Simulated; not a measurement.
# BGeN (triplet): PBE, r2SCAN, PBE0, B3LYP, wB97X-V over vertical spin and charge gaps and displaced geometries, cc-pVDZ

How well do these functionals follow the top wave-function level for BGeN (triplet) over vertical spin and charge gaps and displaced geometries?

Computed with an electronic-structure code, Gaussian basis. Level: cc-pVDZ, all electrons in the functionals.

To be run: PBE, r2SCAN, PBE0, B3LYP, wB97X-V, at charge 0, triplet; charge 0, singlet; charge 0, quintet; charge 1, doublet; charge 1, quartet; displaced geometry v1; displaced geometry v2 (not every functional at every point).

29 further runs of the same task are left out: 8 for a known fault of the program, 9 that didn't finish, 12 set aside as unsound or not needed. Runs told in other sessions of the task aren't counted.

## Step 1: The system

The geometry is a PBE0/def2-TZVP stationary point (not a proven minimum). No spin-orbit coupling is included. The filled d shell of Ge may be among the frozen orbitals whatever the setting's name suggests.

3 atoms, charge 0, spin multiplicity 3.

Atoms are counted from 1 here; the program's logs count them from 0.

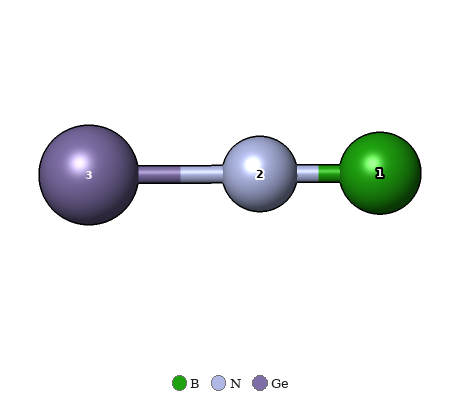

The geometry (boron green, nitrogen light blue, germanium purple); atoms are numbered from 1 in the order of the file.

No dispersion term is added; wB97X-V holds VV10 nonlocal correlation. B3LYP takes the VWN-RPA correlation.

The geometry shown and the zero of energy belong to the point charge 0, triplet. The yardstick, UCCSDT(Q), and other wave-function levels (R restricted, U unrestricted, valence and pair active spaces) come from earlier runs.

## Step 2: PBE, charge 0, triplet

Contents of in.yaml:

```yaml
crystal:
  periodic: [false, false, false]
  atoms:
    - {symbol: B, position_ang: [0.000000, 0.000000, -1.444600]}
    - {symbol: N, position_ang: [0.000000, 0.000000, -0.177700]}
    - {symbol: Ge, position_ang: [0.000000, 0.000000, 1.622300]}
basis:
  gaussian: {orbitals: cc-pVDZ}
magnetization: {spin_polarized: true, initial_magnetization: 2}
hamiltonian: {xc: {name: PBE}}
output: {orbitals: {seedname: orbitals}}
```

The run is started by

```bash
> dft run in.yaml --threads 1 --pin off --events-out ev --progress --plain --max-ram 2393MiB
```

What it wrote (excerpt; [...] marks lines left out):

```text
Functional definition: PBE
  name "PBE"
  cite "Perdew, Burke & Ernzerhof, Phys. Rev. Lett. 77, 3865 (1996) doi:10.1103/PhysRevLett.77.3865"
  parent pbe
[...]
727 factors; their error is unknown
[...]
mean field -58669.45082712 eV, -2156.0625503146 hartree, gradient 1.5e-5 eV, S^2 2.017774; 1 other end points of the search recorded, 0 dependent functions left out
reference -58669.45085795 eV, -2156.0625514476 hartree; 23, 21 occupied and 32, 34 virtual orbitals, 727 factors
Total energy: -58669.45085795 eV, -2156.0625514476 hartree
```

Run time: 3.6 s. Hardware: 1 thread of Arm Neoverse N1, shared host.

From the report: ⟨S²⟩ of the determinant 2.018 (pure triplet: 2.00).

## Step 3: PBE, charge 0, singlet

Changes to in.yaml since step 2:

```diff
@@ -8,3 +8,3 @@
   gaussian: {orbitals: cc-pVDZ}
-magnetization: {spin_polarized: true, initial_magnetization: 2}
+magnetization: {spin_polarized: true, initial_magnetization: 0}
 hamiltonian: {xc: {name: PBE}}
```

Same command.

What it wrote (excerpt; [...] marks lines left out):

```text
Functional definition: PBE
  name "PBE"
  cite "Perdew, Burke & Ernzerhof, Phys. Rev. Lett. 77, 3865 (1996) doi:10.1103/PhysRevLett.77.3865"
  parent pbe
[...]
727 factors; their error is unknown
[...]
mean field -58669.83573349 eV, -2156.0766953627 hartree, gradient 1.2e-5 eV, S^2 0.420517; 19 other end points of the search recorded, 0 dependent functions left out
reference -58669.83576080 eV, -2156.0766963665 hartree; 22, 22 occupied and 33, 33 virtual orbitals, 727 factors
Total energy: -58669.83576080 eV, -2156.0766963665 hartree
```

Wall time 24 s (1 thread of Arm Neoverse N1, shared host).

From the report: ⟨S²⟩ of the determinant 0.421 (pure singlet: 0.00).

From charge 0, triplet: -0.385 eV.

## Step 4: PBE, charge 0, quintet

Changes to in.yaml since step 3:

```diff
@@ -8,3 +8,3 @@
   gaussian: {orbitals: cc-pVDZ}
-magnetization: {spin_polarized: true, initial_magnetization: 0}
+magnetization: {spin_polarized: true, initial_magnetization: 4}
 hamiltonian: {xc: {name: PBE}}
```

Launched as before.

What it wrote (excerpt; [...] marks lines left out):

```text
Functional definition: PBE
  name "PBE"
  cite "Perdew, Burke & Ernzerhof, Phys. Rev. Lett. 77, 3865 (1996) doi:10.1103/PhysRevLett.77.3865"
  parent pbe
[...]
727 factors; their error is unknown
[...]
mean field -58665.77361935 eV, -2155.9274154214 hartree, gradient 5.3e-6 eV, S^2 6.022038; 4 other end points of the search recorded, 0 dependent functions left out
reference -58665.77365261 eV, -2155.9274166437 hartree; 24, 20 occupied and 31, 35 virtual orbitals, 727 factors
Total energy: -58665.77365261 eV, -2155.9274166437 hartree
```

Wall time 9 s (1 thread of Arm Neoverse N1, shared host).

From the report: ⟨S²⟩ of the determinant 6.022 (pure quintet: 6.00).

From charge 0, triplet: +3.677 eV.

## Step 5: PBE, charge 1, doublet

Changes to in.yaml since step 4:

```diff
@@ -8,3 +8,4 @@
   gaussian: {orbitals: cc-pVDZ}
-magnetization: {spin_polarized: true, initial_magnetization: 4}
+total_charge: 1
+magnetization: {spin_polarized: true, initial_magnetization: 1}
 hamiltonian: {xc: {name: PBE}}
```

The command is unchanged.

What it wrote (excerpt; [...] marks lines left out):

```text
Functional definition: PBE
  name "PBE"
  cite "Perdew, Burke & Ernzerhof, Phys. Rev. Lett. 77, 3865 (1996) doi:10.1103/PhysRevLett.77.3865"
  parent pbe
[...]
727 factors; their error is unknown
[...]
mean field -58662.64673361 eV, -2155.8125044902 hartree, gradient 4.7e-5 eV, S^2 0.761118; 0 other end points of the search recorded, 0 dependent functions left out
reference -58662.64676544 eV, -2155.8125056598 hartree; 22, 21 occupied and 33, 34 virtual orbitals, 727 factors
Total energy: -58662.64676544 eV, -2155.8125056598 hartree
```

Run time: 2.5 s. Hardware: 1 thread of Arm Neoverse N1, shared host.

From the report: ⟨S²⟩ of the determinant 0.761 (pure doublet: 0.75).

From charge 0, triplet: +6.804 eV.

## Step 6: PBE, charge 1, quartet

Changes to in.yaml since step 5:

```diff
@@ -9,3 +9,3 @@
 total_charge: 1
-magnetization: {spin_polarized: true, initial_magnetization: 1}
+magnetization: {spin_polarized: true, initial_magnetization: 3}
 hamiltonian: {xc: {name: PBE}}
```

The command is unchanged.

What it wrote (excerpt; [...] marks lines left out):

```text
Functional definition: PBE
  name "PBE"
  cite "Perdew, Burke & Ernzerhof, Phys. Rev. Lett. 77, 3865 (1996) doi:10.1103/PhysRevLett.77.3865"
  parent pbe
[...]
727 factors; their error is unknown
[...]
mean field -58658.41301138 eV, -2155.6569180679 hartree, gradient 1.5e-5 eV, S^2 3.755907; 15 other end points of the search recorded, 0 dependent functions left out
reference -58658.41304552 eV, -2155.6569193223 hartree; 23, 20 occupied and 32, 35 virtual orbitals, 727 factors
Total energy: -58658.41304552 eV, -2155.6569193223 hartree
```

Wall time 25 s (1 thread of Arm Neoverse N1, shared host).

From the report: ⟨S²⟩ of the determinant 3.756 (pure quartet: 3.75).

From charge 0, triplet: +11.038 eV.

## Step 7: PBE, displaced geometry v1

Contents of in.yaml:

```yaml
crystal:
  periodic: [false, false, false]
  atoms:
    - {symbol: B, position_ang: [-0.015433, -0.009008, -1.422960]}
    - {symbol: N, position_ang: [-0.016266, -0.025151, -0.167213]}
    - {symbol: Ge, position_ang: [0.031698, 0.034159, 1.590173]}
basis:
  gaussian: {orbitals: cc-pVDZ}
magnetization: {spin_polarized: true, initial_magnetization: 2}
hamiltonian: {xc: {name: PBE}}
output: {orbitals: {seedname: orbitals}}
```

Launched as before.

What it wrote (excerpt; [...] marks lines left out):

```text
Functional definition: PBE
  name "PBE"
  cite "Perdew, Burke & Ernzerhof, Phys. Rev. Lett. 77, 3865 (1996) doi:10.1103/PhysRevLett.77.3865"
  parent pbe
[...]
727 factors; their error is unknown
[...]
mean field -58669.37794236 eV, -2156.0598718490 hartree, gradient 1.6e-6 eV, S^2 2.017079; 4 other end points of the search recorded, 0 dependent functions left out
reference -58669.37797304 eV, -2156.0598729766 hartree; 23, 21 occupied and 32, 34 virtual orbitals, 727 factors
Total energy: -58669.37797304 eV, -2156.0598729766 hartree
```

Wall time 33 s (1 thread of Arm Neoverse N1, shared host).

From the report: ⟨S²⟩ of the determinant 2.017 (pure triplet: 2.00).

From charge 0, triplet: +0.073 eV.

## Step 8: PBE, displaced geometry v2

Contents of in.yaml:

```yaml
crystal:
  periodic: [false, false, false]
  atoms:
    - {symbol: B, position_ang: [0.084376, 0.005225, -1.449602]}
    - {symbol: N, position_ang: [-0.080498, 0.013599, -0.171109]}
    - {symbol: Ge, position_ang: [-0.003878, -0.018825, 1.620711]}
basis:
  gaussian: {orbitals: cc-pVDZ}
magnetization: {spin_polarized: true, initial_magnetization: 2}
hamiltonian: {xc: {name: PBE}}
output: {orbitals: {seedname: orbitals}}
```

Same command.

What it wrote (excerpt; [...] marks lines left out):

```text
Functional definition: PBE
  name "PBE"
  cite "Perdew, Burke & Ernzerhof, Phys. Rev. Lett. 77, 3865 (1996) doi:10.1103/PhysRevLett.77.3865"
  parent pbe
[...]
727 factors; their error is unknown
[...]
mean field -58669.46330767 eV, -2156.0630089664 hartree, gradient 5.6e-6 eV, S^2 2.018888; 4 other end points of the search recorded, 0 dependent functions left out
reference -58669.46333838 eV, -2156.0630100950 hartree; 23, 21 occupied and 32, 34 virtual orbitals, 727 factors
Total energy: -58669.46333838 eV, -2156.0630100950 hartree
```

Run time: 12 s. Hardware: 1 thread of Arm Neoverse N1, shared host.

From the report: ⟨S²⟩ of the determinant 2.019 (pure triplet: 2.00).

From charge 0, triplet: -0.012 eV.

## Step 9: r2SCAN, charge 0, triplet

Contents of in.yaml:

```yaml
crystal:
  periodic: [false, false, false]
  atoms:
    - {symbol: B, position_ang: [0.000000, 0.000000, -1.444600]}
    - {symbol: N, position_ang: [0.000000, 0.000000, -0.177700]}
    - {symbol: Ge, position_ang: [0.000000, 0.000000, 1.622300]}
basis:
  gaussian: {orbitals: cc-pVDZ}
magnetization: {spin_polarized: true, initial_magnetization: 2}
hamiltonian: {xc: {name: r2SCAN}}
output: {forces: true}
```

Launched as before.

What it wrote:

```text
Functional definition: r2SCAN
  name "r2SCAN"
  cite "Furness, Kaplan, Ning, Perdew & Sun, J. Phys. Chem. Lett. 11, 8208 (2020) doi:10.1021/acs.jpclett.0c02405"
  cite "Furness, Kaplan, Ning, Perdew & Sun, J. Phys. Chem. Lett. 11, 9248 (2020) doi:10.1021/acs.jpclett.0c03077"
  parent r2scan
  parameter k0 = 0.174
  parameter k1 = 0.065
  parameter a1 = 4.9479
  exchange = r2scan_x(k0 = k0, k1 = k1, a1 = a1)
  correlation = r2scan_c
727 factors; their error is unknown
mean field evaluation 1: about -58670.1538 eV, gradient 4.6e1 eV
mean field evaluation 2: about -58592.9485 eV, gradient 1.0e2 eV
mean field evaluation 4: about -58677.0796 eV, gradient 1.7e1 eV
mean field evaluation 8: about -58679.2703 eV, gradient 6.3e-2 eV
mean field evaluation 16: about -58679.2552 eV, gradient 8.3e-5 eV
mean field -58679.25521496 eV, -2156.4228549220 hartree, gradient 8.3e-5 eV, S^2 2.034726; 1 other end points of the search recorded, 0 dependent functions left out
the calculation of the forces begins
reference -58679.25522546 eV, -2156.4228553078 hartree; 23, 21 occupied and 32, 34 virtual orbitals, 727 factors
Total energy: -58679.25522546 eV, -2156.4228553078 hartree
Atom 0 at     0.000000     0.000000    -1.444600 Å, force     0.000000    -0.000000    -1.262391 eV/Å
Atom 1 at     0.000000     0.000000    -0.177700 Å, force    -0.000000     0.000000     1.092100 eV/Å
Atom 2 at     0.000000     0.000000     1.622300 Å, force     0.000000    -0.000000     0.170292 eV/Å
Dipole moment:    -0.000000    -0.000000    -0.037899 e Å
```

Wall time 11 s (1 thread of Arm Neoverse N1, shared host).

From the report: ⟨S²⟩ of the determinant 2.035 (pure triplet: 2.00).

## Step 10: r2SCAN, charge 0, singlet

Changes to in.yaml since step 9:

```diff
@@ -8,4 +8,3 @@
   gaussian: {orbitals: cc-pVDZ}
-magnetization: {spin_polarized: true, initial_magnetization: 2}
+magnetization: {spin_polarized: true, initial_magnetization: 0}
 hamiltonian: {xc: {name: r2SCAN}}
-output: {forces: true}
```

The command is unchanged.

What it wrote (excerpt; [...] marks lines left out):

```text
Functional definition: r2SCAN
  name "r2SCAN"
  cite "Furness, Kaplan, Ning, Perdew & Sun, J. Phys. Chem. Lett. 11, 8208 (2020) doi:10.1021/acs.jpclett.0c02405"
  cite "Furness, Kaplan, Ning, Perdew & Sun, J. Phys. Chem. Lett. 11, 9248 (2020) doi:10.1021/acs.jpclett.0c03077"
  parent r2scan
[...]
727 factors; their error is unknown
[...]
mean field -58679.38271487 eV, -2156.4275404575 hartree, gradient 5.6e-6 eV, S^2 0.496664; 16 other end points of the search recorded, 0 dependent functions left out
reference -58679.38272482 eV, -2156.4275408232 hartree; 22, 22 occupied and 33, 33 virtual orbitals, 727 factors
Total energy: -58679.38272482 eV, -2156.4275408232 hartree
```

Wall time 66 s (1 thread of Arm Neoverse N1, shared host).

From the report: ⟨S²⟩ of the determinant 0.497 (pure singlet: 0.00).

From charge 0, triplet: -0.127 eV.

## Step 11: r2SCAN, charge 0, quintet

Changes to in.yaml since step 10:

```diff
@@ -8,3 +8,3 @@
   gaussian: {orbitals: cc-pVDZ}
-magnetization: {spin_polarized: true, initial_magnetization: 0}
+magnetization: {spin_polarized: true, initial_magnetization: 4}
 hamiltonian: {xc: {name: r2SCAN}}
```

Launched as before.

What it wrote (excerpt; [...] marks lines left out):

```text
Functional definition: r2SCAN
  name "r2SCAN"
  cite "Furness, Kaplan, Ning, Perdew & Sun, J. Phys. Chem. Lett. 11, 8208 (2020) doi:10.1021/acs.jpclett.0c02405"
  cite "Furness, Kaplan, Ning, Perdew & Sun, J. Phys. Chem. Lett. 11, 9248 (2020) doi:10.1021/acs.jpclett.0c03077"
  parent r2scan
[...]
727 factors; their error is unknown
[...]
mean field -58675.87952900 eV, -2156.2988007512 hartree, gradient 2.8e-5 eV, S^2 6.042664; 4 other end points of the search recorded, 0 dependent functions left out
reference -58675.87954001 eV, -2156.2988011559 hartree; 24, 20 occupied and 31, 35 virtual orbitals, 727 factors
Total energy: -58675.87954001 eV, -2156.2988011559 hartree
```

Wall time 16 s (1 thread of Arm Neoverse N1, shared host).

From the report: ⟨S²⟩ of the determinant 6.043 (pure quintet: 6.00).

From charge 0, triplet: +3.376 eV.

## Step 12: r2SCAN, charge 1, doublet

Changes to in.yaml since step 11:

```diff
@@ -8,3 +8,5 @@
   gaussian: {orbitals: cc-pVDZ}
-magnetization: {spin_polarized: true, initial_magnetization: 4}
+total_charge: 1
+magnetization: {spin_polarized: true, initial_magnetization: 1}
 hamiltonian: {xc: {name: r2SCAN}}
+output: {forces: true}
```

Launched as before.

What it wrote:

```text
Functional definition: r2SCAN
  name "r2SCAN"
  cite "Furness, Kaplan, Ning, Perdew & Sun, J. Phys. Chem. Lett. 11, 8208 (2020) doi:10.1021/acs.jpclett.0c02405"
  cite "Furness, Kaplan, Ning, Perdew & Sun, J. Phys. Chem. Lett. 11, 9248 (2020) doi:10.1021/acs.jpclett.0c03077"
  parent r2scan
  parameter k0 = 0.174
  parameter k1 = 0.065
  parameter a1 = 4.9479
  exchange = r2scan_x(k0 = k0, k1 = k1, a1 = a1)
  correlation = r2scan_c
727 factors; their error is unknown
mean field evaluation 1: about -58648.2531 eV, gradient 7.3e1 eV
mean field evaluation 2: about -58508.0557 eV, gradient 1.2e2 eV
mean field evaluation 4: about -58653.4874 eV, gradient 3.8e1 eV
mean field evaluation 8: about -58672.3072 eV, gradient 3.7e-1 eV
mean field evaluation 16: about -58672.2937 eV, gradient 1.2e-4 eV
mean field -58672.29368397 eV, -2156.1670233769 hartree, gradient 2.3e-5 eV, S^2 0.766546; 0 other end points of the search recorded, 0 dependent functions left out
the calculation of the forces begins
reference -58672.29369545 eV, -2156.1670237989 hartree; 22, 21 occupied and 33, 34 virtual orbitals, 727 factors
Total energy: -58672.29369545 eV, -2156.1670237989 hartree
Atom 0 at     0.000000     0.000000    -1.444600 Å, force     0.000000    -0.000000    -2.086172 eV/Å
Atom 1 at     0.000000     0.000000    -0.177700 Å, force    -0.000000     0.000000     3.451629 eV/Å
Atom 2 at     0.000000     0.000000     1.622300 Å, force     0.000000    -0.000000    -1.365458 eV/Å
Dipole moment:    -0.000000    -0.000000    -0.248668 e Å
```

Wall time 7.5 s (1 thread of Arm Neoverse N1, shared host).

From the report: ⟨S²⟩ of the determinant 0.767 (pure doublet: 0.75).

From charge 0, triplet: +6.962 eV.

## Step 13: r2SCAN, charge 1, quartet

Changes to in.yaml since step 12:

```diff
@@ -9,3 +9,3 @@
 total_charge: 1
-magnetization: {spin_polarized: true, initial_magnetization: 1}
+magnetization: {spin_polarized: true, initial_magnetization: 3}
 hamiltonian: {xc: {name: r2SCAN}}
```

The command is unchanged.

What it wrote:

```text
Functional definition: r2SCAN
  name "r2SCAN"
  cite "Furness, Kaplan, Ning, Perdew & Sun, J. Phys. Chem. Lett. 11, 8208 (2020) doi:10.1021/acs.jpclett.0c02405"
  cite "Furness, Kaplan, Ning, Perdew & Sun, J. Phys. Chem. Lett. 11, 9248 (2020) doi:10.1021/acs.jpclett.0c03077"
  parent r2scan
  parameter k0 = 0.174
  parameter k1 = 0.065
  parameter a1 = 4.9479
  exchange = r2scan_x(k0 = k0, k1 = k1, a1 = a1)
  correlation = r2scan_c
727 factors; their error is unknown
mean field evaluation 1: about -58638.7006 eV, gradient 7.6e1 eV
mean field evaluation 2: about -58470.0628 eV, gradient 1.3e2 eV
mean field evaluation 4: about -58642.3338 eV, gradient 4.4e1 eV
mean field evaluation 8: about -58668.0982 eV, gradient 4.3e-1 eV
mean field evaluation 16: about -58668.0850 eV, gradient 1.4e-3 eV
mean field evaluation 32: about -58668.0860 eV, gradient 3.6e-1 eV
mean field evaluation 64: about -58668.2060 eV, gradient 5.4e-4 eV
mean field evaluation 96: about -58668.2058 eV, gradient 7.6e-2 eV
mean field evaluation 128: about -58668.0850 eV, gradient 9.8e-7 eV
mean field evaluation 160: about -58668.0863 eV, gradient 1.1e-1 eV
mean field evaluation 192: about -58667.9849 eV, gradient 1.5e-5 eV
mean field evaluation 224: about -58668.0711 eV, gradient 1.1e0 eV
mean field evaluation 256: about -58667.6734 eV, gradient 4.8e0 eV
mean field -58668.20605109 eV, -2156.0168056391 hartree, gradient 1.6e-6 eV, S^2 3.760466; 15 other end points of the search recorded, 0 dependent functions left out
the calculation of the forces begins
reference -58668.20606263 eV, -2156.0168060633 hartree; 23, 20 occupied and 32, 35 virtual orbitals, 727 factors
WARN: the results are in doubt because the forces break the atoms' symmetry
Total energy: -58668.20606263 eV, -2156.0168060633 hartree
Atom 0 at     0.000000     0.000000    -1.444600 Å, force     0.088479     0.153932    -6.018588 eV/Å
Atom 1 at     0.000000     0.000000    -0.177700 Å, force    -0.150754    -0.262274     2.595943 eV/Å
Atom 2 at     0.000000     0.000000     1.622300 Å, force     0.062275     0.108342     3.422645 eV/Å
Dipole moment:    -0.011371    -0.019783    -0.820029 e Å
In doubt: the forces break the atoms' symmetry
```

It took 2.9 min on 1 thread of Arm Neoverse N1, shared host.

From the report: ⟨S²⟩ of the determinant 3.760 (pure quartet: 3.75). Mind the lines of doubt at the end of the log.

From charge 0, triplet: +11.049 eV.

## Step 14: r2SCAN, displaced geometry v1

Contents of in.yaml:

```yaml
crystal:
  periodic: [false, false, false]
  atoms:
    - {symbol: B, position_ang: [-0.015433, -0.009008, -1.422960]}
    - {symbol: N, position_ang: [-0.016266, -0.025151, -0.167213]}
    - {symbol: Ge, position_ang: [0.031698, 0.034159, 1.590173]}
basis:
  gaussian: {orbitals: cc-pVDZ}
magnetization: {spin_polarized: true, initial_magnetization: 2}
hamiltonian: {xc: {name: r2SCAN}}
output: {forces: true}
```

The command is unchanged.

What it wrote:

```text
Functional definition: r2SCAN
  name "r2SCAN"
  cite "Furness, Kaplan, Ning, Perdew & Sun, J. Phys. Chem. Lett. 11, 8208 (2020) doi:10.1021/acs.jpclett.0c02405"
  cite "Furness, Kaplan, Ning, Perdew & Sun, J. Phys. Chem. Lett. 11, 9248 (2020) doi:10.1021/acs.jpclett.0c03077"
  parent r2scan
  parameter k0 = 0.174
  parameter k1 = 0.065
  parameter a1 = 4.9479
  exchange = r2scan_x(k0 = k0, k1 = k1, a1 = a1)
  correlation = r2scan_c
727 factors; their error is unknown
mean field evaluation 1: about -58670.0933 eV, gradient 4.6e1 eV
mean field evaluation 2: about -58598.1140 eV, gradient 1.0e2 eV
mean field evaluation 4: about -58677.0813 eV, gradient 1.7e1 eV
mean field evaluation 8: about -58679.2224 eV, gradient 1.6e-1 eV
mean field evaluation 16: about -58679.2056 eV, gradient 8.2e-5 eV
mean field evaluation 32: about -58679.2056 eV, gradient 6.1e-3 eV
mean field evaluation 64: about -58679.0734 eV, gradient 2.9e0 eV
mean field -58679.20681333 eV, -2156.4210761950 hartree, gradient 8.9e-11 eV, S^2 2.033225; 4 other end points of the search recorded, 0 dependent functions left out
the calculation of the forces begins
reference -58679.20682380 eV, -2156.4210765798 hartree; 23, 21 occupied and 32, 34 virtual orbitals, 727 factors
Total energy: -58679.20682380 eV, -2156.4210765798 hartree
Atom 0 at    -0.015433    -0.009008    -1.422960 Å, force    -0.010293     0.009683    -2.284586 eV/Å
Atom 1 at    -0.016266    -0.025151    -0.167213 Å, force    -0.015122    -0.037479     1.044198 eV/Å
Atom 2 at     0.031698     0.034159     1.590173 Å, force     0.025416     0.027795     1.240387 eV/Å
Dipole moment:     0.003743     0.007106    -0.073737 e Å
```

Run time: 95 s. Hardware: 1 thread of Arm Neoverse N1, shared host.

From the report: ⟨S²⟩ of the determinant 2.033 (pure triplet: 2.00).

From charge 0, triplet: +0.048 eV.

## Step 15: r2SCAN, displaced geometry v2

Contents of in.yaml:

```yaml
crystal:
  periodic: [false, false, false]
  atoms:
    - {symbol: B, position_ang: [0.084376, 0.005225, -1.449602]}
    - {symbol: N, position_ang: [-0.080498, 0.013599, -0.171109]}
    - {symbol: Ge, position_ang: [-0.003878, -0.018825, 1.620711]}
basis:
  gaussian: {orbitals: cc-pVDZ}
magnetization: {spin_polarized: true, initial_magnetization: 2}
hamiltonian: {xc: {name: r2SCAN}}
```

Launched as before.

What it wrote (excerpt; [...] marks lines left out):

```text
Functional definition: r2SCAN
  name "r2SCAN"
  cite "Furness, Kaplan, Ning, Perdew & Sun, J. Phys. Chem. Lett. 11, 8208 (2020) doi:10.1021/acs.jpclett.0c02405"
  cite "Furness, Kaplan, Ning, Perdew & Sun, J. Phys. Chem. Lett. 11, 9248 (2020) doi:10.1021/acs.jpclett.0c03077"
  parent r2scan
[...]
727 factors; their error is unknown
[...]
mean field -58679.25872533 eV, -2156.4229839257 hartree, gradient 2.7e-6 eV, S^2 2.037233; 4 other end points of the search recorded, 0 dependent functions left out
reference -58679.25873581 eV, -2156.4229843107 hartree; 23, 21 occupied and 32, 34 virtual orbitals, 727 factors
Total energy: -58679.25873581 eV, -2156.4229843107 hartree
```

It took 35 s on 1 thread of Arm Neoverse N1, shared host.

From the report: ⟨S²⟩ of the determinant 2.037 (pure triplet: 2.00).

From charge 0, triplet: -0.004 eV.

(Part 1 of 3 ends here.)
